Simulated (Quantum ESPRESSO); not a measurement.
# TiC (Fm-3m): what a setting does to the phonons, part 2 of 3

Wanted: convergence of the phonon frequencies of TiC (Fm-3m).

Quantum ESPRESSO 7.5; DFT LDA, scalar-relativistic, plane waves, PseudoDojo norm-conserving pseudopotentials.

So far. Step 5 (Zone-centre response): The acoustic modes at Γ come out as far as 1.5 cm⁻¹ from zero, where they should vanish, a small numerical error. The relaxed cell has a = 4.263 Å (conventional setting).

The database entry behind the starting cell differs from later determinations by our own check (0.1 to 0.3 % short, probably kX units), so it need not match the best structure at ambient conditions.

### 6. Zone-centre analysis

A rigid shift of the crystal must cost nothing, but grids and finite bases break this; the acoustic sum rule is imposed before the matrix is diagonalised again.

dynmat.in reads:

```
&INPUT
  fildyn = 'g.dyn'
  asr    = 'simple'
  fileig = 'dynmat.eig'
/
```

Started as:

```sh
$ dynmat.x -in dynmat.in > dynmat.out
```

What it wrote:

```text
[banner, memory and clock lines left out]
Program DYNMAT v.7.5

     Reading Dynamical Matrix from file g.dyn
     ...Force constants read
     ...epsilon and Z* not read (not found on file)
     A direction for q was not specified:TO-LO splitting will be absent

     Polarizability (A^3 units)
     multiply by 1.000000 for Clausius-Mossotti correction
         0.000000    0.000000    0.000000
         0.000000    0.000000    0.000000
         0.000000    0.000000    0.000000

     IR activities are in (D/A)^2/amu units

# mode   [cm-1]    [THz]      IR
    1     -0.00   -0.0000    0.0000
    2      0.00    0.0000    0.0000
    3      0.00    0.0000    0.0000
    4    552.16   16.5532    0.0000
    5    552.16   16.5532    0.0000
    6    552.16   16.5532    0.0000
```

Run time: 0.45 s. Hardware: 1 thread of Arm Neoverse V1, shared host.

Unit eigenvectors of the mass-weighted matrix after the sum rule; no LO-TO term. The modes at Γ (shares of kinetic energy by element, %):

```csv
mode,frequency (cm⁻¹),symmetry,Ti %,C %
1,0.0,acoustic,80,20
2,0.0,acoustic,80,20
3,0.0,acoustic,80,20
4,552.2,T1u,20,80
5,552.2,T1u,20,80
6,552.2,T1u,20,80
```

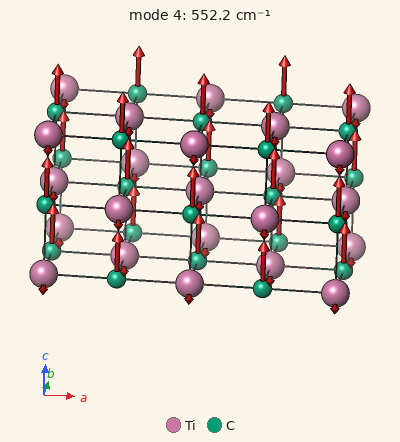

Displacement patterns of mode 4 at Γ; arrows are exaggerated. 2×1×1 conventional cells are drawn. Some periodic images of atoms are drawn too.

The rule moves no optical mode by more than 0.1 cm⁻¹.

### 7. Self-consistent run for the response, k mesh 4×4×4

The response is a sum over the zone, so the k mesh is scanned at a fixed cell.

scf.in reads:

```
&CONTROL
  calculation = 'scf'
  prefix      = 'x'
  outdir      = './tmp'
  pseudo_dir  = './pseudo'
  tprnfor     = .true.
  tstress     = .true.
/
&SYSTEM
  ibrav       = 2
  celldm(1)   = 8.05573418
  nat         = 2
  ntyp        = 2
  ecutwfc     = 92.0
  occupations = 'smearing'
  smearing    = 'mv'
  degauss     = 0.02
/
&ELECTRONS
  conv_thr         = 1.0d-12
  mixing_beta      = 0.7
  electron_maxstep = 100
/
ATOMIC_SPECIES
 Ti     47.8670  Ti.upf
 C      12.0110  C.upf
ATOMIC_POSITIONS crystal
 Ti     0.000000000   0.000000000   0.000000000
 C      0.500000000   0.500000000   0.500000000
K_POINTS automatic
 4 4 4 0 0 0
```

Started as:

```sh
$ OMP_NUM_THREADS=1 mpirun -n 8 pw.x -nk 8 -in scf.in > scf.out
```

What it wrote:

```text
[banners, grids, parts of the stress and lines that vanish by symmetry left out]
[banner, memory and clock lines left out]
Program PWSCF v.7.5

[...]
kinetic-energy cutoff     =      92.0000  Ry
     charge density cutoff     =     368.0000  Ry
     scf convergence threshold =      1.0E-12
[...]
Exchange-correlation= SLA  PW   NOGX NOGC
                           (   1   4   0   0   0   0   0)
[...]
48 Sym. Ops., with inversion, found
[...]
number of k points=     8  Marzari-Vanderbilt smearing, width (Ry)=  0.0200
[...]
End of self-consistent calculation
[...]
the Fermi energy is    15.0269 ev
!    total energy              =    -130.89305005 Ry
[...]
convergence has been achieved in  16 iterations
[...]
atom    1 type  1   force =     0.00000000    0.00000000    0.00000000
     atom    2 type  2   force =    -0.00000000   -0.00000000   -0.00000000
     Total force =     0.000000     Total SCF correction =     0.000000
[...]
total   stress  (Ry/bohr**3)                   (kbar)     P=      -10.90
[...]
XML data file, charge density, pseudopotentials, collected wavefunctions
```

The job ended after 1.7 s (8 MPI ranks; 13 s of CPU time).

### 8. Zone-centre response, k mesh 4×4×4

It starts from a fresh copy of the ground state of step 7.

ph.in reads:

```
phonons
&INPUTPH
  prefix       = 'x'
  outdir       = './tmp'
  fildyn       = 's.dyn'
  tr2_ph       = 1.0d-18
  alpha_mix(1) = 0.4
  nmix_ph      = 8
/
0.000000000000 0.000000000000 0.000000000000
```

Started as:

```sh
$ OMP_NUM_THREADS=1 mpirun -n 8 ph.x -nk 8 -in ph.in > ph.out
```

What it wrote:

```text
[banners, grids, parts of the stress and lines that vanish by symmetry left out]
[banner, memory and clock lines left out]
Program PHONON v.7.5

[...]
Exchange-correlation= PW
                           (   1   4   0   0   0   0   0)
[...]
kinetic-energy cut-off    =      92.0000  Ry
     charge density cut-off    =     368.0000  Ry
     convergence threshold     =      1.0E-18
[...]
Exchange-correlation= PW
                           (   1   4   0   0   0   0   0)
[...]
q = (   0.0000000   0.0000000   0.0000000 )
     49 Sym.Ops. (with q -> -q+G )
     G cutoff =  604.9205  (  15593 G-vectors)     FFT grid: ( 36, 36, 36)
     number of k points=     8  Marzari-Vanderbilt smearing, width (Ry)=  0.0200
[...]
Mode symmetry, O_h (m-3m)  point group:
[...]
Representation #   1 modes #   1   2   3
[...]
End of self-consistent calculation
     Convergence has been achieved
     Representation #   2 modes #   4   5   6
[...]
End of self-consistent calculation
     Convergence has been achieved
[...]
q = (    0.000000000   0.000000000   0.000000000 )
[...]
freq (    1) =       0.063431 [THz] =       2.115844 [cm-1]
     freq (    2) =       0.063431 [THz] =       2.115844 [cm-1]
     freq (    3) =       0.063431 [THz] =       2.115844 [cm-1]
     freq (    4) =      14.703456 [THz] =     490.454513 [cm-1]
     freq (    5) =      14.703456 [THz] =     490.454513 [cm-1]
     freq (    6) =      14.703456 [THz] =     490.454513 [cm-1]
[...]
Mode symmetry, O_h (m-3m)  point group:
     freq (   1-   3) =          2.1  [cm-1]   --> T_1u G_15  G_4- I
     freq (   4-   6) =        490.5  [cm-1]   --> T_1u G_15  G_4- I
```

It took 9.9 s on 8 MPI ranks.

### 9. Ground state, k mesh 6×6×6

Edit scf.in of step 7 so:

```diff
@@ -30,2 +30,2 @@
 K_POINTS automatic
- 4 4 4 0 0 0
+ 6 6 6 0 0 0
```

Started as:

```sh
$ OMP_NUM_THREADS=1 mpirun -n 8 pw.x -nk 8 -in scf.in > scf.out
```

What it wrote:

```text
[banners, grids, parts of the stress and lines that vanish by symmetry left out]
[banner, memory and clock lines left out]
Program PWSCF v.7.5

[...]
kinetic-energy cutoff     =      92.0000  Ry
     charge density cutoff     =     368.0000  Ry
     scf convergence threshold =      1.0E-12
[...]
Exchange-correlation= SLA  PW   NOGX NOGC
                           (   1   4   0   0   0   0   0)
[...]
48 Sym. Ops., with inversion, found
[...]
number of k points=    16  Marzari-Vanderbilt smearing, width (Ry)=  0.0200
[...]
End of self-consistent calculation
[...]
the Fermi energy is    15.1600 ev
!    total energy              =    -130.89575532 Ry
[...]
convergence has been achieved in  18 iterations
[...]
atom    1 type  1   force =     0.00000000    0.00000000    0.00000000
     atom    2 type  2   force =     0.00000000    0.00000000    0.00000000
     Total force =     0.000000     Total SCF correction =     0.000000
[...]
total   stress  (Ry/bohr**3)                   (kbar)     P=        0.54
[...]
XML data file, charge density, pseudopotentials, collected wavefunctions
```

Elapsed: 2.5 s, on 8 MPI ranks; 20 s of CPU time.

### 10. Zone-centre response, k mesh 6×6×6

It starts from a fresh copy of the ground state of step 9.

ph.in is that of step 8.

Started as:

```sh
$ OMP_NUM_THREADS=1 mpirun -n 8 ph.x -nk 8 -in ph.in > ph.out
```

What it wrote:

```text
[banners, grids, parts of the stress and lines that vanish by symmetry left out]
[banner, memory and clock lines left out]
Program PHONON v.7.5

[...]
Exchange-correlation= PW
                           (   1   4   0   0   0   0   0)
[...]
kinetic-energy cut-off    =      92.0000  Ry
     charge density cut-off    =     368.0000  Ry
     convergence threshold     =      1.0E-18
[...]
Exchange-correlation= PW
                           (   1   4   0   0   0   0   0)
[...]
q = (   0.0000000   0.0000000   0.0000000 )
     49 Sym.Ops. (with q -> -q+G )
     G cutoff =  604.9205  (  15593 G-vectors)     FFT grid: ( 36, 36, 36)
     number of k points=    16  Marzari-Vanderbilt smearing, width (Ry)=  0.0200
[...]
Mode symmetry, O_h (m-3m)  point group:
[...]
Representation #   1 modes #   1   2   3
[...]
End of self-consistent calculation
     Convergence has been achieved
     Representation #   2 modes #   4   5   6
[...]
End of self-consistent calculation
     Convergence has been achieved
[...]
q = (    0.000000000   0.000000000   0.000000000 )
[...]
freq (    1) =       0.069395 [THz] =       2.314764 [cm-1]
     freq (    2) =       0.069395 [THz] =       2.314764 [cm-1]
     freq (    3) =       0.069395 [THz] =       2.314764 [cm-1]
     freq (    4) =      14.792474 [THz] =     493.423808 [cm-1]
     freq (    5) =      14.792474 [THz] =     493.423808 [cm-1]
     freq (    6) =      14.792474 [THz] =     493.423808 [cm-1]
[...]
Mode symmetry, O_h (m-3m)  point group:
     freq (   1-   3) =          2.3  [cm-1]   --> T_1u G_15  G_4- I
     freq (   4-   6) =        493.4  [cm-1]   --> T_1u G_15  G_4- I
```

Elapsed: 16 s, on 8 MPI ranks; 2.1 min of CPU time.

### 11. Self-consistent run for the response, k mesh 8×8×8

Edit scf.in of step 9 so:

```diff
@@ -30,2 +30,2 @@
 K_POINTS automatic
- 6 6 6 0 0 0
+ 8 8 8 0 0 0
```

Started as:

```sh
$ OMP_NUM_THREADS=1 mpirun -n 8 pw.x -nk 8 -in scf.in > scf.out
```

What it wrote:

```text
[banners, grids, parts of the stress and lines that vanish by symmetry left out]
[banner, memory and clock lines left out]
Program PWSCF v.7.5

[...]
kinetic-energy cutoff     =      92.0000  Ry
     charge density cutoff     =     368.0000  Ry
     scf convergence threshold =      1.0E-12
[...]
Exchange-correlation= SLA  PW   NOGX NOGC
                           (   1   4   0   0   0   0   0)
[...]
48 Sym. Ops., with inversion, found
[...]
number of k points=    29  Marzari-Vanderbilt smearing, width (Ry)=  0.0200
[...]
End of self-consistent calculation
[...]
the Fermi energy is    15.2128 ev
!    total energy              =    -130.89644082 Ry
[...]
convergence has been achieved in  20 iterations
[...]
atom    1 type  1   force =    -0.00000000   -0.00000000   -0.00000000
     atom    2 type  2   force =     0.00000000    0.00000000    0.00000000
     Total force =     0.000000     Total SCF correction =     0.000000
[...]
total   stress  (Ry/bohr**3)                   (kbar)     P=        0.01
[...]
XML data file, charge density, pseudopotentials, collected wavefunctions
```

Wall time 4.2 s (8 MPI ranks).

### 12. Linear response at Γ, k mesh 8×8×8

It starts from a fresh copy of the ground state of step 11.

ph.in is that of step 10.

Started as:

```sh
$ OMP_NUM_THREADS=1 mpirun -n 8 ph.x -nk 8 -in ph.in > ph.out
```

What it wrote:

```text
[banners, grids, parts of the stress and lines that vanish by symmetry left out]
[banner, memory and clock lines left out]
Program PHONON v.7.5

[...]
Exchange-correlation= PW
                           (   1   4   0   0   0   0   0)
[...]
kinetic-energy cut-off    =      92.0000  Ry
     charge density cut-off    =     368.0000  Ry
     convergence threshold     =      1.0E-18
[...]
Exchange-correlation= PW
                           (   1   4   0   0   0   0   0)
[...]
q = (   0.0000000   0.0000000   0.0000000 )
     49 Sym.Ops. (with q -> -q+G )
     G cutoff =  604.9205  (  15593 G-vectors)     FFT grid: ( 36, 36, 36)
     number of k points=    29  Marzari-Vanderbilt smearing, width (Ry)=  0.0200
[...]
Mode symmetry, O_h (m-3m)  point group:
[...]
Representation #   1 modes #   1   2   3
[...]
End of self-consistent calculation
     Convergence has been achieved
     Representation #   2 modes #   4   5   6
[...]
End of self-consistent calculation
     Convergence has been achieved
[...]
q = (    0.000000000   0.000000000   0.000000000 )
[...]
freq (    1) =       0.063975 [THz] =       2.133960 [cm-1]
     freq (    2) =       0.063975 [THz] =       2.133960 [cm-1]
     freq (    3) =       0.063975 [THz] =       2.133960 [cm-1]
     freq (    4) =      16.923982 [THz] =     564.523282 [cm-1]
     freq (    5) =      16.923982 [THz] =     564.523282 [cm-1]
     freq (    6) =      16.923982 [THz] =     564.523282 [cm-1]
[...]
Mode symmetry, O_h (m-3m)  point group:
     freq (   1-   3) =          2.1  [cm-1]   --> T_1u G_15  G_4- I
     freq (   4-   6) =        564.5  [cm-1]   --> T_1u G_15  G_4- I
```

It took 28 s on 8 MPI ranks.

### 13. Ground state, k mesh 10×10×10

Edit scf.in of step 11 so:

```diff
@@ -30,2 +30,2 @@
 K_POINTS automatic
- 8 8 8 0 0 0
+ 10 10 10 0 0 0
```

Started as:

```sh
$ OMP_NUM_THREADS=1 mpirun -n 8 pw.x -nk 8 -in scf.in > scf.out
```

What it wrote:

```text
[banners, grids, parts of the stress and lines that vanish by symmetry left out]
[banner, memory and clock lines left out]
Program PWSCF v.7.5

[...]
kinetic-energy cutoff     =      92.0000  Ry
     charge density cutoff     =     368.0000  Ry
     scf convergence threshold =      1.0E-12
[...]
Exchange-correlation= SLA  PW   NOGX NOGC
                           (   1   4   0   0   0   0   0)
[...]
48 Sym. Ops., with inversion, found
[...]
number of k points=    47  Marzari-Vanderbilt smearing, width (Ry)=  0.0200
[...]
End of self-consistent calculation
[...]
the Fermi energy is    15.2766 ev
!    total energy              =    -130.89664329 Ry
[...]
convergence has been achieved in  19 iterations
[...]
atom    1 type  1   force =     0.00000000    0.00000000    0.00000000
     atom    2 type  2   force =     0.00000000    0.00000000    0.00000000
     Total force =     0.000000     Total SCF correction =     0.000000
[...]
total   stress  (Ry/bohr**3)                   (kbar)     P=        0.23
[...]
XML data file, charge density, pseudopotentials, collected wavefunctions
```

Wall time 5.4 s (8 MPI ranks); 42 s of CPU time.

### 14. Zone-centre response, k mesh 10×10×10

It starts from a fresh copy of the ground state of step 13.

ph.in is that of step 12.

Started as:

```sh
$ OMP_NUM_THREADS=1 mpirun -n 8 ph.x -nk 8 -in ph.in > ph.out
```

What it wrote:

```text
[banners, grids, parts of the stress and lines that vanish by symmetry left out]
[banner, memory and clock lines left out]
Program PHONON v.7.5

[...]
Exchange-correlation= PW
                           (   1   4   0   0   0   0   0)
[...]
kinetic-energy cut-off    =      92.0000  Ry
     charge density cut-off    =     368.0000  Ry
     convergence threshold     =      1.0E-18
[...]
Exchange-correlation= PW
                           (   1   4   0   0   0   0   0)
[...]
q = (   0.0000000   0.0000000   0.0000000 )
     49 Sym.Ops. (with q -> -q+G )
     G cutoff =  604.9205  (  15593 G-vectors)     FFT grid: ( 36, 36, 36)
     number of k points=    47  Marzari-Vanderbilt smearing, width (Ry)=  0.0200
[...]
Mode symmetry, O_h (m-3m)  point group:
[...]
Representation #   1 modes #   1   2   3
[...]
End of self-consistent calculation
     Convergence has been achieved
     Representation #   2 modes #   4   5   6
[...]
End of self-consistent calculation
     Convergence has been achieved
[...]
q = (    0.000000000   0.000000000   0.000000000 )
[...]
freq (    1) =       0.030831 [THz] =       1.028415 [cm-1]
     freq (    2) =       0.030831 [THz] =       1.028415 [cm-1]
     freq (    3) =       0.030831 [THz] =       1.028415 [cm-1]
     freq (    4) =      16.489567 [THz] =     550.032738 [cm-1]
     freq (    5) =      16.489567 [THz] =     550.032738 [cm-1]
     freq (    6) =      16.489567 [THz] =     550.032738 [cm-1]
[...]
Mode symmetry, O_h (m-3m)  point group:
     freq (   1-   3) =          1.0  [cm-1]   --> T_1u G_15  G_4- I
     freq (   4-   6) =        550.0  [cm-1]   --> T_1u G_15  G_4- I
```

The job ended after 41 s (8 MPI ranks).

### 15. Self-consistent run for the response, k mesh 12×12×12

Edit scf.in of step 13 so:

```diff
@@ -30,2 +30,2 @@
 K_POINTS automatic
- 10 10 10 0 0 0
+ 12 12 12 0 0 0
```

Started as:

```sh
$ OMP_NUM_THREADS=1 mpirun -n 8 pw.x -nk 8 -in scf.in > scf.out
```

What it wrote:

```text
[banners, grids, parts of the stress and lines that vanish by symmetry left out]
[banner, memory and clock lines left out]
Program PWSCF v.7.5

[...]
kinetic-energy cutoff     =      92.0000  Ry
     charge density cutoff     =     368.0000  Ry
     scf convergence threshold =      1.0E-12
[...]
Exchange-correlation= SLA  PW   NOGX NOGC
                           (   1   4   0   0   0   0   0)
[...]
48 Sym. Ops., with inversion, found
[...]
number of k points=    72  Marzari-Vanderbilt smearing, width (Ry)=  0.0200
[...]
End of self-consistent calculation
[...]
the Fermi energy is    15.2455 ev
!    total energy              =    -130.89670263 Ry
[...]
convergence has been achieved in  18 iterations
[...]
atom    1 type  1   force =     0.00000000   -0.00000000    0.00000000
     atom    2 type  2   force =     0.00000000    0.00000000   -0.00000000
     Total force =     0.000000     Total SCF correction =     0.000000
[...]
total   stress  (Ry/bohr**3)                   (kbar)     P=       -0.05
[...]
XML data file, charge density, pseudopotentials, collected wavefunctions
```

It took 7.7 s on 8 MPI ranks; 61 s of CPU time.

### 16. Zone-centre response, k mesh 12×12×12

It starts from a fresh copy of the ground state of step 15.

ph.in is that of step 14.

Started as:

```sh
$ OMP_NUM_THREADS=1 mpirun -n 8 ph.x -nk 8 -in ph.in > ph.out
```

What it wrote:

```text
[banners, grids, parts of the stress and lines that vanish by symmetry left out]
[banner, memory and clock lines left out]
Program PHONON v.7.5

[...]
Exchange-correlation= PW
                           (   1   4   0   0   0   0   0)
[...]
kinetic-energy cut-off    =      92.0000  Ry
     charge density cut-off    =     368.0000  Ry
     convergence threshold     =      1.0E-18
[...]
Exchange-correlation= PW
                           (   1   4   0   0   0   0   0)
[...]
q = (   0.0000000   0.0000000   0.0000000 )
     49 Sym.Ops. (with q -> -q+G )
     G cutoff =  604.9205  (  15593 G-vectors)     FFT grid: ( 36, 36, 36)
     number of k points=    72  Marzari-Vanderbilt smearing, width (Ry)=  0.0200
[...]
Mode symmetry, O_h (m-3m)  point group:
[...]
Representation #   1 modes #   1   2   3
[...]
End of self-consistent calculation
     Convergence has been achieved
     Representation #   2 modes #   4   5   6
[...]
End of self-consistent calculation
     Convergence has been achieved
[...]
q = (    0.000000000   0.000000000   0.000000000 )
[...]
freq (    1) =      -0.020517 [THz] =      -0.684372 [cm-1]
     freq (    2) =      -0.020517 [THz] =      -0.684372 [cm-1]
     freq (    3) =      -0.020517 [THz] =      -0.684372 [cm-1]
     freq (    4) =      16.570877 [THz] =     552.744973 [cm-1]
     freq (    5) =      16.570877 [THz] =     552.744973 [cm-1]
     freq (    6) =      16.570877 [THz] =     552.744973 [cm-1]
[...]
Mode symmetry, O_h (m-3m)  point group:
     freq (   1-   3) =         -0.7  [cm-1]   --> T_1u G_15  G_4- I
     freq (   4-   6) =        552.7  [cm-1]   --> T_1u G_15  G_4- I
```

Elapsed: 60 s, on 8 MPI ranks.

### 17. Self-consistent run for the response, k mesh 14×14×14

Edit scf.in of step 15 so:

```diff
@@ -30,2 +30,2 @@
 K_POINTS automatic
- 12 12 12 0 0 0
+ 14 14 14 0 0 0
```

Started as:

```sh
$ OMP_NUM_THREADS=1 mpirun -n 8 pw.x -nk 8 -in scf.in > scf.out
```

What it wrote:

```text
[banners, grids, parts of the stress and lines that vanish by symmetry left out]
[banner, memory and clock lines left out]
Program PWSCF v.7.5

[...]
kinetic-energy cutoff     =      92.0000  Ry
     charge density cutoff     =     368.0000  Ry
     scf convergence threshold =      1.0E-12
[...]
Exchange-correlation= SLA  PW   NOGX NOGC
                           (   1   4   0   0   0   0   0)
[...]
48 Sym. Ops., with inversion, found
[...]
number of k points=   104  Marzari-Vanderbilt smearing, width (Ry)=  0.0200
[...]
End of self-consistent calculation
[...]
the Fermi energy is    15.2380 ev
!    total energy              =    -130.89665394 Ry
[...]
convergence has been achieved in  19 iterations
[...]
atom    1 type  1   force =    -0.00000000   -0.00000000    0.00000000
     atom    2 type  2   force =    -0.00000000    0.00000000    0.00000000
     Total force =     0.000000     Total SCF correction =     0.000000
[...]
total   stress  (Ry/bohr**3)                   (kbar)     P=       -0.01
[...]
XML data file, charge density, pseudopotentials, collected wavefunctions
```

Elapsed: 11 s, on 8 MPI ranks; 87 s of CPU time.

(Continued in part 3 of 3.)

[Host names and launcher messages were left out of these logs when they were recorded.]

[Logs are printed without paths, hosts, clocks, repeated set-up lines and the standing remarks that a program may print on its own settings, such as how far it seeks lower states.]

[Hosts, paths, dates, database ids (printed as entryN), source tags and the programs' standing remarks are cut or masked in the printed files.]
